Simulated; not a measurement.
**Where F_i (void) puts its levels in the gap of SnO2 (P4_2/mnm)**

Charge states of F_i (void) in SnO2 (P4_2/mnm), set against the band edges. Model: a cell of 72 host atoms with 1 F put in.

Method: place-levels on r2SCAN runs: charge-transition levels and formation energies with image-charge correction and potential alignment at the atomic sites; PAW set soft_1.

**Measured values to reproduce.**

“Study on the Photocatalytic Properties of Flower-Shaped SnO2” (2022, pmc:9565917) quotes from earlier work for SnO2, rutile (bulk crystal): band gap (experimental gap quoted from earlier work) 3.6 eV [literature value quoted in passing in the paper's theory part; sample, method and …].

Most raw output is cut from this account.

### 1. The starting structure

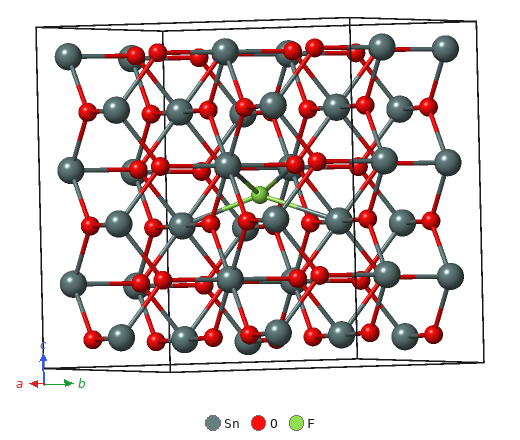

Start, viewed slightly off an axis; tin teal, oxygen red, fluorine green. Some periodic images of atoms are drawn too.

The cell holds 73 atoms: 24 Sn, 48 O and 1 F. Cell: a = 9.516 Å, b = 9.516 Å, c = 9.602 Å, α = 90.0°, β = 90.0°, γ = 90.0°. It derives from SnO2 (space group P4_2/mnm). Nearest the centre at fractional (0.000, 0.250, 0.750): F73 at 0.00 Å, O17 at 1.90 Å, O15 at 1.90 Å, O54 at 1.90 Å, O52 at 1.90 Å, Sn32 at 2.51 Å, Sn14 at 2.51 Å, Sn49 at 2.51 Å.

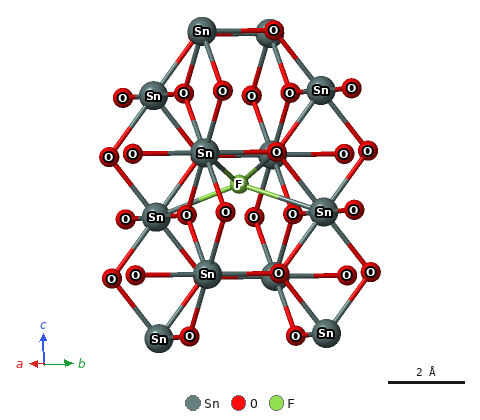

The atoms within 5 Å of the centre.

Screening for the image-charge correction: ε∞ = (4.60, 4.60, 4.91), ε0 = (13.48, 13.48, 10.42), from a response run on this crystal (DFPT, PBEsol) at that run's own cell.

The cell's shortest repeat is 9.5 Å.

### 2. The runs of each charge state

A transition level is the Fermi level at which two charge states cost the same, so each charge needs its own total energy, at its own relaxed structure.

Random displacements of about 0.05 Å break the site symmetry at the start, so that the relaxation can reach a distorted minimum if there is one. Forces are taken at one point at (¼, ¼, ¼). The cell holds 1 electron more than the neutral one, with a uniform background that keeps it neutral on the whole.

The sampling was tested on the host first: at the k-points planned (1x1x1 shifted 0.25 0.25 0.25) its energy lies 0.000 eV an atom from the dense-mesh value, under the bound of 0.02 eV set for this test; that bounds the host's error, not the defect's.

One state's input; the others differ in charge, spin, start and seed, and in occupations where the table says so.

Contents of qm1.relax/input.yaml:

```yaml
crystal:
  lattice:
    - [9.51550307, 0.0, 0.0]
    - [0.0, 9.51550307, 0.0]
    - [0.0, 0.0, 9.60204439]
  atoms:
    - { symbol: Sn, position: [0.25, 0.25, 0.16666667] }
    - { symbol: Sn, position: [0.0, 0.0, 0.0] }
[... 2 atom lines left out ...]
    - { symbol: O, position: [0.15297138, 0.15297138, 0.0] }
[... 1 atom line left out ...]
    - { symbol: Sn, position: [0.25, 0.25, 0.5] }
[... 1 atom line left out ...]
    - { symbol: O, position: [0.09702862, 0.40297138, 0.5] }
[... 3 atom lines left out ...]
    - { symbol: Sn, position: [0.25, 0.25, 0.83333333] }
    - { symbol: Sn, position: [0.0, 0.0, 0.66666667] }
    - { symbol: O, position: [0.09702862, 0.40297138, 0.83333333] }
[... 1 atom line left out ...]
    - { symbol: O, position: [0.15297138, 0.15297138, 0.66666667] }
    - { symbol: O, position: [0.34702862, 0.34702862, 0.66666667] }
[... 1 atom line left out ...]
    - { symbol: Sn, position: [0.0, 0.5, 0.0] }
[... 11 atom lines left out ...]
    - { symbol: Sn, position: [0.0, 0.5, 0.66666667] }
[... 9 atom lines left out ...]
    - { symbol: O, position: [0.84702862, 0.34702862, 0.0] }
    - { symbol: Sn, position: [0.75, 0.25, 0.5] }
[... 2 atom lines left out ...]
    - { symbol: O, position: [0.90297138, 0.09702862, 0.5] }
[... 2 atom lines left out ...]
    - { symbol: Sn, position: [0.75, 0.25, 0.83333333] }
[... 2 atom lines left out ...]
    - { symbol: O, position: [0.90297138, 0.09702862, 0.83333333] }
    - { symbol: O, position: [0.65297138, 0.15297138, 0.66666667] }
    - { symbol: O, position: [0.84702862, 0.34702862, 0.66666667] }
[... 15 atom lines left out ...]
    - { symbol: O, position: [0.90297138, 0.59702862, 0.83333333] }
[... 2 atom lines left out ...]
    - { symbol: F, position: [0.0, 0.25, 0.75] }
  host:
    repeats: [2, 2, 3]
    atoms:
      - { symbol: Sn, position: [0.5, 0.5, 0.5] }
      - { symbol: Sn, position: [0.0, 0.0, 0.0] }
      - { symbol: O, position: [0.19405723, 0.80594277, 0.5] }
      - { symbol: O, position: [0.80594277, 0.19405723, 0.5] }
      - { symbol: O, position: [0.30594277, 0.30594277, 0.0] }
      - { symbol: O, position: [0.69405723, 0.69405723, 0.0] }
total_charge: -1
basis:
  ecutwfc: 500
  xc_grid: 2
hamiltonian:
  xc: r2scan
  pseudopotentials: { kind: paw, paw: { folder: soft_1 } }
kpoints:
  mp_grid: { grid: [1, 1, 1], shift: [0.25, 0.25, 0.25] }
scf:
  occupations: { method: fixed }
  max_iter: 60
output:
  forces: true
  charged_corrections:
    epsilon: [4.6, 4.6, 4.91]
    static_epsilon: [13.48, 13.48, 10.42]
    defect_position: [0.0, 0.25, 0.75]
relax:
  f_tol: 0.02
  max_steps: 80
  random_displacement: { amplitude: 0.05, seed: 6961 }
checkpoint:
  write: "../qm1.relax.run"
  compress: false
  write_wavefunctions: true
  write_every: 100000
```

The run is started by

```
> dft run input.yaml --threads 4 --pin off --max-ram 15073MiB --backend cpu --events-out ev --progress --plain --runs-dir out
```

The relaxed structure is kept and the sampling changed to a 2×2×2 shifted mesh.

The run of this state that the levels use, under r2SCAN:

Contents of qm1.point/input.yaml:

```yaml
crystal:
  checkpoint: "../qm1.relax.run"
  host: checkpoint
total_charge: -1
basis:
  ecutwfc: 500
  xc_grid: 2
hamiltonian:
  xc: r2scan
  pseudopotentials: { kind: paw, paw: { folder: soft_1 } }
kpoints:
  mp_grid: { grid: [2, 2, 2], shift: [0.5, 0.5, 0.5] }
scf:
  occupations: { method: fermi_dirac, width: 0.01 }
  max_iter: 60
output:
  forces: true
  eigenvalues: true
  charged_corrections:
    epsilon: [4.6, 4.6, 4.91]
    static_epsilon: [13.48, 13.48, 10.42]
    defect_position: [0.0, 0.25, 0.75]
  eigenstates: { localisation: true }
  populations: true
  band_densities: [{ bands: [v1, v1] }, { bands: [c1, c1] }]
  write_density: true
  write_potential: true
  volumetric_format: npy
checkpoint:
  read: "../qm1.relax.run"
  write: "../qm1.point.run"
  compress: false
  write_wavefunctions: false
  write_every: 100000
```

Relaxations under r2SCAN at one point at (¼, ¼, ¼); times on 4 threads of Intel Xeon Platinum 8259CL at 2.50GHz (Skylake/Cascade Lake), shared host:

```
charge  moment (μB)  occupations    outcome  steps  largest displacement against the far atoms (Å)     time
    −1            0        fixed  converged      9                                            0.56  4.6 min
     0            1        fixed  converged     10                                            0.80   11 min
```

Single points under r2SCAN at a 2×2×2 shifted mesh; times on 4 threads of Intel Xeon Platinum 8259CL at 2.50GHz (Skylake/Cascade Lake), shared host:

```
charge  moment (μB)  occupations    outcome     time
    −1            0  fermi-dirac  converged  2.3 min
     0            1  fermi-dirac  converged  5.4 min
```

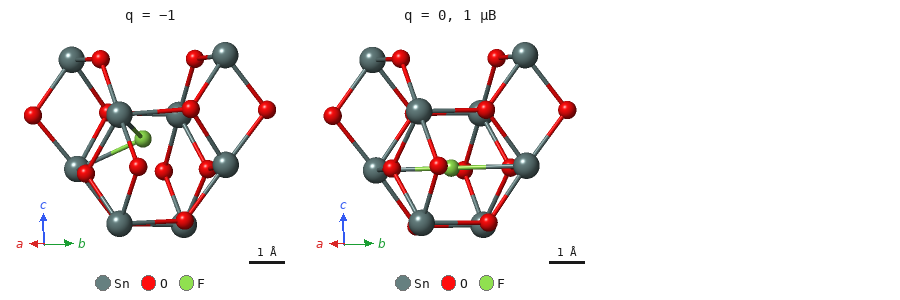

The structures near the centre after relaxation with r2SCAN, by charge.

Distances (Å) from F73 to the nearest atoms after relaxation with r2SCAN:

```
charge  moment (μB)       1.      2.       3.       4.      5.      6.
    −1            0  Sn 2.24  O 2.28  Sn 2.28   O 2.31  O 2.32  O 2.39
     0            1   O 2.08  O 2.08  Sn 2.36  Sn 2.36  O 2.47  O 2.47
```

### 3. place-levels, r2SCAN

A charged cell interacts with its images and the background, and its potential has another zero than the host's. place-levels removes the first by a point-charge model, screened by the static dielectric constant since the ions have relaxed around the charge, and the second by comparing potentials at atoms far from the defect.

The host is a run of the defect-free crystal in the same cutoffs, grids and k-points, so that basis and sampling errors cancel in part in the differences. The host is run in a cell of 6 atoms on a matching mesh. Its band edges are searched through the zone by a band path, so the gap is smaller than, or equal to, that on the mesh. Chemical potentials are energies per atom of F (F2 molecule), run with the same functional and cutoff.

Contents of levels.point.yaml:

```yaml
host:
  run: host.point.run
states: [qm1.point.run, q0_M1.point.run]
geometry_from:
  qm1.point.run: qm1.relax.run
  q0_M1.point.run: q0_M1.relax.run
  host.point.run: host.relax.run
chemical_potentials:
  F:
    energy: -806.862156
    dataset: "<sha256 of the dataset>"
epsilon: [4.6, 4.6, 4.91]
static_epsilon: [13.48, 13.48, 10.42]
vertical:
  - { from: qm1.point.run, to: qm1.point_neutral.run }
```

The run is started by

```
> dft place-levels levels.point.yaml -- --threads 4 --pin off --max-ram 15073MiB
```

The job ended after 0.34 s (4 threads of Intel Xeon Platinum 8259CL at 2.50GHz (Skylake/Cascade Lake), shared host).

Levels between the charges placed, in eV above the valence top:

```
        gap (eV)  (0/−1)
r2SCAN      1.80    0.74
```

Corrections by state:

```
charge  moment (μB)  image terms and alignment (eV)  band filling (eV)                                  ε used  over the lowest of its charge, as the program ranks them, band filling apart (eV)
     0          1.0                           0.000                  -                                       -                                                                              0.000
    −1          0.0                           0.028                  -  principal values (10.42, 13.48, 13.48)                                                                              0.000
```

The charged structures listed were also run neutral, and place-levels reads from each pair, by the potential or the spins, how wide the charge is by which they differ; that can be the carrier of either run.

```
charge  rms radius (Å)  spread where it is widest against the cell (Å)  wide from (Å)  reading
    −1             4.4                                            2.70           1.65     wide
```

The neutral runs of these pairs need not share the spin of the lowest neutral state, and very wide values only mean spread over the cell.

From the program's caveats on the states, each cut to its opening words:

- charge 0 (1 μB): its displacements don't fall off away from the defect: farther atoms stand 0.017 Å off the host's places
- charge 0 (1 μB): flagged: stability check not made
- charge −1: it parts from the run at its places by a charge that spreads by about 2.7 Å along one vector (1.6 Å or more is wide), by its potential at epsilon [4.6, 4.6, [...]
- charge −1: its displacements don't fall off away from the defect: farther atoms stand 0.041 Å off the host's places

Chemical potentials of the elements' reference phases, run alike. Formation energies (elemental references), with the Fermi level at the valence top and at the conduction bottom (gap 1.80 eV):

```
charge  at valence top (eV)  at conduction bottom (eV)  correction included (eV)
     0                 1.34                       1.34                      0.00
    −1                 2.08                       0.28                      0.03
```

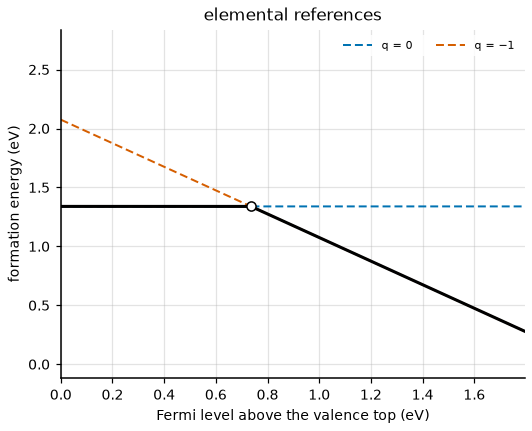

Formation energy against Fermi level; the thick line follows the lowest charge state and circles mark the transition levels.

### 4. The same at the relaxations' own k-points

The relaxations' own energies give the levels at their sampling, for comparison.

Contents of levels.relax_mesh.yaml:

```yaml
host:
  run: host.relax.run
states: [qm1.relax.run, q0_M1.relax.run]
chemical_potentials:
  F:
    energy: -806.862156
    dataset: "<sha256 of the dataset>"
```

The run is started by

```
> dft place-levels levels.relax_mesh.yaml -- --threads 4 --pin off --max-ram 15073MiB
```

Wall time 0.14 s (4 threads).

Levels between neighbouring charges, in eV above the valence top:

```
                        gap (eV)  (0/−1)
one point at (¼, ¼, ¼)      1.80    0.74
  a 2×2×2 shifted mesh      1.80    0.74
```

Going from one point at (¼, ¼, ¼) to a 2×2×2 shifted mesh moves the levels that carry no band-filling term by up to 0.01 eV and formation energies against the elements by up to 0.01 eV.

### 5. What came out

```yaml
gap_of_the_host: 1.80 eV (r2SCAN)
level_0_minus_1: 0.74 eV above the valence top
lowest_of_the_charges_placed_just_above_the_valence_top_0p02_ev: 0
lowest_of_the_charges_placed_just_below_the_conduction_bottom_0p02_ev: −1
lowest_formation_energy_at_mid_gap_of_the_charges_run_elemental_references: 1.18 eV
```

**Reading.** Of the charges placed (−1 and 0), the lowest changes at 0.74 eV (0/−1) above the valence top, in a gap of 1.80 eV. Charges above 0 and below −1 were not placed, so these runs say nothing of levels that involve them. States placed: 0 at 1 μB; −1 at 0 μB. Other spin states or structures, where not listed, weren't placed. F is taken at its element; compounds, which aren't counted here, bound the chemical potentials and would shift these formation energies. Going from one point at (¼, ¼, ¼) to a 2×2×2 shifted mesh moves the levels that carry no band-filling term by up to 0.01 eV and formation energies against the elements by up to 0.01 eV. Keep in mind: r2SCAN makes the gap too small and tends to spread out bound carriers; where a gas molecule sets a chemical potential or the host's formation energy, its binding is uncorrected; spin–orbit coupling, which can matter with heavy atoms, is left out.

Comparison with the measured values:

| quantity | measured | r2SCAN |
| --- | --- | --- |
| band gap (least gap of the host) (eV) | 3.6 | 1.80 (-1.80 eV) |

Measured values from pmc:9565917 (2022).

How well it matches: The band gap is off by -1.80 eV. Local and semilocal functionals usually give gaps below the measured ones. Spin-orbit coupling, left out here, can change the gap with such heavy elements. Zero-point and thermal motion shift the measured gap.

[Logs are printed without paths, hosts, clocks, repeated set-up lines and the standing remarks that a program may print on its own settings, such as how far it seeks lower states.]

[Hosts, paths, dates, database ids (printed as entryN), source tags and the programs' standing remarks are cut or masked in the printed files.]

[Where a table of states has a column of steps, it counts the stored structures, which are thinned; the runs took as many ionic steps or more.]

[A defect's name tells the site on which it was built; relaxed atoms can leave that site.]

[For some hosts the program warned that the k-mesh of the response run may be too coarse for force constants and the static dielectric constant; such warnings are not shown here.]
